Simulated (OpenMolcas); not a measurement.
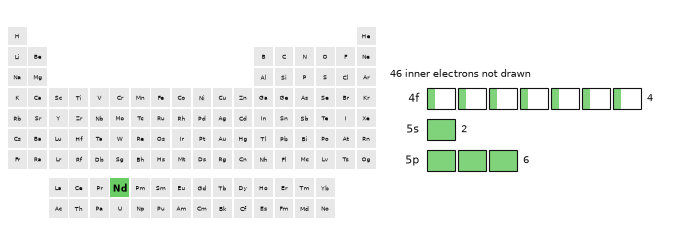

Left, the place of neodymium in the periodic table; right, the outer shells of the leading configuration of the lowest level: a box for each of the 2l + 1 orbitals, shaded by the share of the shell that is filled, with the electron count at the right.

Nd²⁺: multiconfigurational calculation (part 1 of 2)

System: Nd²⁺, among 6 point charges of −1.5 e at 3.35 Å, octahedron (Oh), whose field is part of the energies.
Method: state-averaged CASSCF, active space 4 electrons in the shell 4f, basis ANO-RCC-VDZP, DKH2 scalar Hamiltonian, spin-orbit coupling by RASSI with atomic mean-field integrals (OpenMolcas).

## Input
```
&GATEWAY
Coord
1

Nd 0.0 0.0 0.0
Basis=ANO-RCC-VDZP
Group=XYZ
NoMove
AngMom=0.0 0.0 0.0
AMFI
XField
3 Angstrom 0
3.350000 0.000000 0.000000 -1.500000
0.000000 3.350000 0.000000 -1.500000
0.000000 0.000000 3.350000 -1.500000
&SEWARD
&RASSCF
FileOrb=start.orb
Symmetry=1
Spin=5
nActEl=4 0 0
Inactive=15 12
Ras2=0 7
CIRoot=35 35 1
SDav=35
CIMx=300
Iter=120 100
PrWF=0.3
OrbListing=Nothing
MaxOrb=0
>>> COPY $Project.JobIph JOB001
&RASSCF
FileOrb=start.orb
Symmetry=1
Spin=3
nActEl=4 0 0
Inactive=15 12
Ras2=0 7
CIRoot=162 162 1
SDav=210
CIMx=300
Iter=120 100
PrWF=0.3
OrbListing=Nothing
MaxOrb=0
CIOnly
>>> COPY $Project.JobIph JOB002
&RASSCF
FileOrb=start.orb
Symmetry=1
Spin=1
nActEl=4 0 0
Inactive=15 12
Ras2=0 7
CIRoot=162 162 1
SDav=196
CIMx=300
Iter=120 100
PrWF=0.3
OrbListing=Nothing
MaxOrb=0
CIOnly
>>> COPY $Project.JobIph JOB003
&RASSI
NrOfJobIphs=3 32 106 31
1 2 3 4 5 6 7 8 9 10 11 12 13 14 15 16 17 18 19 20 21 22 23 24 25 26 27
28 29 30 31 32
1 2 3 4 5 6 7 8 9 10 11 12 13 14 15 16 17 18 19 20 21 22 23 24 25 26 27
28 29 30 31 32 33 34 35 36 37 38 39 40 41 42 43 44 45 46 47 48 49 50 51
52 53 54 55 56 57 58 59 60 61 62 63 64 65 66 67 68 69 70 71 72 73 74 75
76 77 78 79 80 81 82 83 84 85 86 87 88 89 90 91 92 93 94 95 96 97 98 99
100 101 102 103 104 105 106
1 2 3 4 5 6 7 8 9 10 11 12 13 14 15 16 17 18 19 20 21 22 23 24 25 26 27
28 29 30 31
IphNames
JOB001
JOB002
JOB003
EJob
SpinOrbit
DIPRint=1.0
SOCoupling=1000.0
Subsets=2
Property=9
'ANGMOM' 1 'ANGMOM' 2 'ANGMOM' 3 'MLTPL  1' 1 'MLTPL  1' 2 'MLTPL  1' 3
'AMFI' 1 'AMFI' 2 'AMFI' 3
SOProperty=3
'ANGMOM' 1 'ANGMOM' 2 'ANGMOM' 3
```

The file start.orb holds starting orbitals from an earlier step. A driver script formed the levels outside the program, from RASSI's spin-orbit matrix and the active-space energies, averaged over the components of each term or state.

Launched with:
```bash
OMP_NUM_THREADS=1 MOLCAS_MEM=2252 MOLCAS_PROJECT=a pymolcas a.inp > a.log  # once for each step of the input, in one work folder
```

## Output (extracts)
```
--- SEWARD ---
Basis set label: ND.ANO-RCC...7S6P4D2F1G.

      Electronic valence basis set:
      ------------------
      Associated Effective Charge  60.000000 au
      Associated Actual Charge     60.000000 au
      Nuclear Model: Point charge

      Shell  nPrim  nBasis  Cartesian Spherical Contaminant
         s      25       7        X
         p      22       6        X
         d      15       4                 X
         f      11       2                 X
         g       4       1                 X
                  Relativistic Douglas-Kroll-Hess integrals:
                    - DKH order of Hamiltonian: 2
                    - DKH order of Properties : 0
                  Atomic mean-field integrals
--- RASSCF ---
Wave function specifications:
      -----------------------------

      Number of closed shell electrons          54
      Number of electrons in active shells       4
      Max number of holes in RAS1 space          0
      Max nr of electrons in RAS3 space          0
      Number of inactive orbitals               27
      Number of active orbitals                  7
      Number of secondary orbitals              34
      Spin quantum number                      2.0
      State symmetry                             1
Orbital specifications:
      -----------------------

      Symmetry species                           1   2
                                                ag  au
      Frozen orbitals                            0   0
      Inactive orbitals                         15  12
      Active orbitals                            0   7
      RAS1 orbitals                              0   0
      RAS2 orbitals                              0   7
      RAS3 orbitals                              0   0
      Secondary orbitals                        21  13
      Deleted orbitals                           0   0
      Number of basis functions                 36  32
      Number of CSFs                            35
      Number of root(s) required                35
      Iter CI   SX   CI       RASSCF       Energy    max ROT     max BLB   max BLB  Level Ln srch  Step   QN
          iter iter root      energy       change     param      element    value   shift minimum  type update
 Nr of preliminary CI iterations:   1
      Total energies have been shifted. Add                -9000.00 au
        1   1    7    0  -618.24089300    0.00E+00  -3.54E-02   15  17 1  4.28E-02*  0.70   0.00    SX    NO
        2   1    7    0  -618.24927237   -8.38E-03* -8.03E-03   10  23 1 -2.81E-02*  0.61   0.00    SX    NO
        3   1    7    0  -618.25026699   -9.95E-04* -4.77E-03   12  25 1  7.18E-03*  0.64   0.00    SX    NO
        4   1    7    0  -618.25042205   -1.55E-04* -1.25E-03   13  26 1 -3.73E-03*  0.63   0.00    SX    NO
        5   1    6    0  -618.25044578   -2.37E-05*  4.90E-04   12  25 1  1.17E-03*  0.63   0.78    QN   YES
        6   1    6    0  -618.25044997   -4.19E-06*  1.48E-04   12  22 2  3.78E-04*  0.63   1.20    QN   YES
        7   1    5    0  -618.25045035   -3.80E-07*  5.43E-05   12  22 2  1.22E-04*  0.63   1.24    QN   YES
        8   1    4    0  -618.25045037   -2.82E-08*  4.97E-06   15  16 1 -1.73E-05   0.63   1.09    QN   YES
        9   1    3    0  -618.25045038   -6.97E-10   2.26E-06   15  16 1 -8.43E-06   0.63   1.26    QN   YES
      Convergence after  9 iterations
       10   1    3    0  -618.25045038   -8.55E-11   2.26E-06   15  16 1 -1.18E-06   0.63   1.26    QN   YES
      Natural orbitals and occupation numbers for root  1
      sym 2:   0.567537   0.795392   0.500666   0.500666   0.500666   0.567537   0.567537
      Natural orbitals and occupation numbers for root  2
      sym 2:   0.938630   0.632693   0.473144   0.379780   0.184991   0.820735   0.570026
      Natural orbitals and occupation numbers for root  3
      sym 2:   0.570716   0.959946   0.330384   0.802355   0.208274   0.444133   0.684193
::    RASSCF root number  1 Total energy:  -9618.31141116
::    RASSCF root number  2 Total energy:  -9618.31134735
::    RASSCF root number  3 Total energy:  -9618.31134735
::    RASSCF root number  4 Total energy:  -9618.31134735
::    RASSCF root number  5 Total energy:  -9618.31129560
::    RASSCF root number  6 Total energy:  -9618.31129560
::    RASSCF root number  7 Total energy:  -9618.31129560
::    RASSCF root number  8 Total energy:  -9618.31091437
::    RASSCF root number  9 Total energy:  -9618.31090791
::    RASSCF root number 10 Total energy:  -9618.31090791
::    RASSCF root number 11 Total energy:  -9618.31090791
::    RASSCF root number 12 Total energy:  -9618.31090506
::    RASSCF root number 13 Total energy:  -9618.31090506
::    RASSCF root number 14 Total energy:  -9618.25091539
::    RASSCF root number 15 Total energy:  -9618.25055107
::    RASSCF root number 16 Total energy:  -9618.25055107
::    RASSCF root number 17 Total energy:  -9618.25055107
::    RASSCF root number 18 Total energy:  -9618.25046522
::    RASSCF root number 19 Total energy:  -9618.25019375
::    RASSCF root number 20 Total energy:  -9618.25019375
::    RASSCF root number 21 Total energy:  -9618.25019375
::    RASSCF root number 22 Total energy:  -9618.21631360
::    RASSCF root number 23 Total energy:  -9618.21602523
::    RASSCF root number 24 Total energy:  -9618.21602523
::    RASSCF root number 25 Total energy:  -9618.21602523
::    RASSCF root number 26 Total energy:  -9618.21581086
::    RASSCF root number 27 Total energy:  -9618.21581086
::    RASSCF root number 28 Total energy:  -9618.21530549
::    RASSCF root number 29 Total energy:  -9618.21530549
::    RASSCF root number 30 Total energy:  -9618.21530549
--- RASSCF ---
Wave function specifications:
      -----------------------------

      Number of closed shell electrons          54
      Number of electrons in active shells       4
      Max number of holes in RAS1 space          0
      Max nr of electrons in RAS3 space          0
      Number of inactive orbitals               27
      Number of active orbitals                  7
      Number of secondary orbitals              34
      Spin quantum number                      1.0
      State symmetry                             1
Orbital specifications:
      -----------------------

      Symmetry species                           1   2
                                                ag  au
      Frozen orbitals                            0   0
      Inactive orbitals                         15  12
      Active orbitals                            0   7
      RAS1 orbitals                              0   0
      RAS2 orbitals                              0   7
      RAS3 orbitals                              0   0
      Secondary orbitals                        21  13
      Deleted orbitals                           0   0
      Number of basis functions                 36  32
      Number of CSFs                           210
      Number of root(s) required               162
      Iter CI   SX   CI       RASSCF       Energy    max ROT     max BLB   max BLB  Level Ln srch  Step   QN
          iter iter root      energy       change     param      element    value   shift minimum  type update
 Nr of preliminary CI iterations:   1
        1   1    0    0 -9618.16844406    0.00E+00   0.00E+00   16  29 2 -7.05E-03*  0.00   0.00    SX    NO
      Natural orbitals and occupation numbers for root  1
      sym 2:   0.580857   0.587732   0.549550   0.563490   0.557506   0.570132   0.590733
      Natural orbitals and occupation numbers for root  2
      sym 2:   0.567611   0.558857   0.593466   0.548885   0.595617   0.580854   0.554711
      Natural orbitals and occupation numbers for root  3
      sym 2:   0.584517   0.588307   0.559024   0.565547   0.550000   0.580861   0.571744
::    RASSCF root number  1 Total energy:  -9618.23938935
::    RASSCF root number  2 Total energy:  -9618.23938935
::    RASSCF root number  3 Total energy:  -9618.23938935
::    RASSCF root number  4 Total energy:  -9618.23937422
::    RASSCF root number  5 Total energy:  -9618.23937422
::    RASSCF root number  6 Total energy:  -9618.23937422
::    RASSCF root number  7 Total energy:  -9618.23928735
::    RASSCF root number  8 Total energy:  -9618.23924613
::    RASSCF root number  9 Total energy:  -9618.23924613
::    RASSCF root number 10 Total energy:  -9618.23924613
::    RASSCF root number 11 Total energy:  -9618.23922642
::    RASSCF root number 12 Total energy:  -9618.23922642
::    RASSCF root number 13 Total energy:  -9618.23920051
::    RASSCF root number 14 Total energy:  -9618.23920051
::    RASSCF root number 15 Total energy:  -9618.23920051
::    RASSCF root number 16 Total energy:  -9618.21961540
::    RASSCF root number 17 Total energy:  -9618.21961540
::    RASSCF root number 18 Total energy:  -9618.21961540
::    RASSCF root number 19 Total energy:  -9618.21952850
::    RASSCF root number 20 Total energy:  -9618.21952850
::    RASSCF root number 21 Total energy:  -9618.21900124
::    RASSCF root number 22 Total energy:  -9618.21900124
::    RASSCF root number 23 Total energy:  -9618.21900124
::    RASSCF root number 24 Total energy:  -9618.21882379
::    RASSCF root number 25 Total energy:  -9618.21882379
::    RASSCF root number 26 Total energy:  -9618.21882379
::    RASSCF root number 27 Total energy:  -9618.21179852
::    RASSCF root number 28 Total energy:  -9618.21179852
::    RASSCF root number 29 Total energy:  -9618.21179852
::    RASSCF root number 30 Total energy:  -9618.21152481
--- RASSCF ---
Wave function specifications:
      -----------------------------

      Number of closed shell electrons          54
      Number of electrons in active shells       4
      Max number of holes in RAS1 space          0
      Max nr of electrons in RAS3 space          0
      Number of inactive orbitals               27
      Number of active orbitals                  7
      Number of secondary orbitals              34
      Spin quantum number                      0.0
      State symmetry                             1
Orbital specifications:
      -----------------------

      Symmetry species                           1   2
                                                ag  au
      Frozen orbitals                            0   0
      Inactive orbitals                         15  12
      Active orbitals                            0   7
      RAS1 orbitals                              0   0
      RAS2 orbitals                              0   7
      RAS3 orbitals                              0   0
      Secondary orbitals                        21  13
      Deleted orbitals                           0   0
      Number of basis functions                 36  32
      Number of CSFs                           196
      Number of root(s) required               162
      Iter CI   SX   CI       RASSCF       Energy    max ROT     max BLB   max BLB  Level Ln srch  Step   QN
          iter iter root      energy       change     param      element    value   shift minimum  type update
 Nr of preliminary CI iterations:   1
        1   1    0    0 -9618.10750945    0.00E+00   0.00E+00   16  29 2 -1.23E-02*  0.00   0.00    SX    NO
      Natural orbitals and occupation numbers for root  1
      sym 2:   0.749315   0.731596   0.429065   0.708405   0.467813   0.407186   0.506619
      Natural orbitals and occupation numbers for root  2
      sym 2:   0.670643   0.383155   0.776682   0.586790   0.390016   0.636943   0.555771
      Natural orbitals and occupation numbers for root  3
      sym 2:   0.669231   0.391773   0.550101   0.422204   0.751557   0.497138   0.717995
::    RASSCF root number  1 Total energy:  -9618.19537676
::    RASSCF root number  2 Total energy:  -9618.19537676
::    RASSCF root number  3 Total energy:  -9618.19537676
::    RASSCF root number  4 Total energy:  -9618.19537548
::    RASSCF root number  5 Total energy:  -9618.19537548
::    RASSCF root number  6 Total energy:  -9618.19536871
::    RASSCF root number  7 Total energy:  -9618.19536871
::    RASSCF root number  8 Total energy:  -9618.19536871
::    RASSCF root number  9 Total energy:  -9618.19527823
::    RASSCF root number 10 Total energy:  -9618.19527823
::    RASSCF root number 11 Total energy:  -9618.19527823
::    RASSCF root number 12 Total energy:  -9618.19527747
::    RASSCF root number 13 Total energy:  -9618.19527747
::    RASSCF root number 14 Total energy:  -9618.19526937
::    RASSCF root number 15 Total energy:  -9618.19526937
::    RASSCF root number 16 Total energy:  -9618.19526937
::    RASSCF root number 17 Total energy:  -9618.19526024
::    RASSCF root number 18 Total energy:  -9618.18218159
::    RASSCF root number 19 Total energy:  -9618.18218159
::    RASSCF root number 20 Total energy:  -9618.18215628
::    RASSCF root number 21 Total energy:  -9618.18215628
::    RASSCF root number 22 Total energy:  -9618.18215628
::    RASSCF root number 23 Total energy:  -9618.17274988
::    RASSCF root number 24 Total energy:  -9618.17274988
::    RASSCF root number 25 Total energy:  -9618.17274988
::    RASSCF root number 26 Total energy:  -9618.17197786
::    RASSCF root number 27 Total energy:  -9618.17197786
::    RASSCF root number 28 Total energy:  -9618.17169781
::    RASSCF root number 29 Total energy:  -9618.17169781
::    RASSCF root number 30 Total energy:  -9618.17169781
```

(Continued in part 2.) Outcome of the run: converged.

Timing: the OpenMolcas run behind this took 55 s on one thread of Arm Neoverse V2. The host was shared with other jobs, which can slow a run.
